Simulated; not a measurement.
# RbBr: which phonons feel the volume

RbBr in the cubic space group Fm3̄m, a = 6.883 Å. Phonons computed with PBE+D3(BJ) in Quantum ESPRESSO and phonopy from the forces in 2 × 2 × 2 supercells with displaced atoms (a plane-wave cutoff of 544 eV and 4 × 4 × 4 k-points for the unit cell).

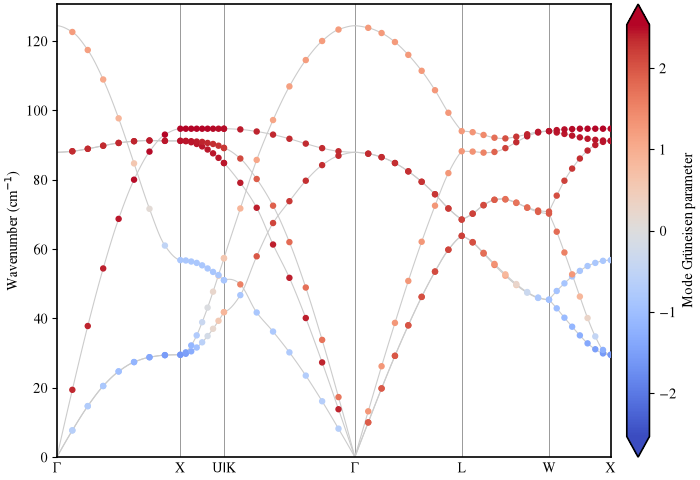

The Grüneisen parameter of a mode, −d ln ω / d ln V, tells how its frequency responds to a change of volume; here it comes from phonons at 98.0 and 102.0 % of the volume. Apart from Γ itself it runs on this path from −1.61 (at X, 29.5 cm⁻¹) to 2.54 (between X and Γ, about 12 % of the way from X, 93.0 cm⁻¹). 24 % of the points are negative: these modes stiffen as the crystal expands, and where they dominate, at low temperature, they can make it contract on heating.

Wall times in the study that this comes from, which may hold more runs than are used here (PBE+D3(BJ), RbBr, cutoff 40 Ry), on shared hosts:

| program | run | atoms | k-mesh | supercell | hardware | runs | wall time |
| --- | --- | --- | --- | --- | --- | --- | --- |
| Quantum ESPRESSO's pw.x | SCF | 2 | 4×4×4 | – | 8 MPI ranks of Arm Neoverse N1 | 1 | 3.5 s |
| Quantum ESPRESSO's pw.x | cell relaxation | 2 | 6×6×6 | – | 8 MPI ranks of Arm Neoverse N1 | 1 | 27 s |
| Quantum ESPRESSO's pw.x | SCF | 2 | 8×8×8 | – | 8 MPI ranks of Arm Neoverse N1 | 6 | 6.3 to 6.9 s each |
| Quantum ESPRESSO's d3hess.x | Hessian of the dispersion term | 2 | 8×8×8 | – | 1 thread of Arm Neoverse N1 | 5 | 2.1 to 2.2 s each |
| Quantum ESPRESSO's ph.x | phonons by linear response | 2 | 8×8×8 | – | 8 MPI ranks of Arm Neoverse N1 | 6 | 2 to 2.2 min each |
| Quantum ESPRESSO's pw.x | SCF | 16 in the unit cell | 2×2×2 | 2×2×2 | 4 MPI ranks of Arm Neoverse N1 | 7 | 3.2 to 3.9 min each |

Each time is that of one step. Some steps read the files of earlier runs, which need not all be listed here.

[This study's Quantum ESPRESSO runs used version 7.5.]
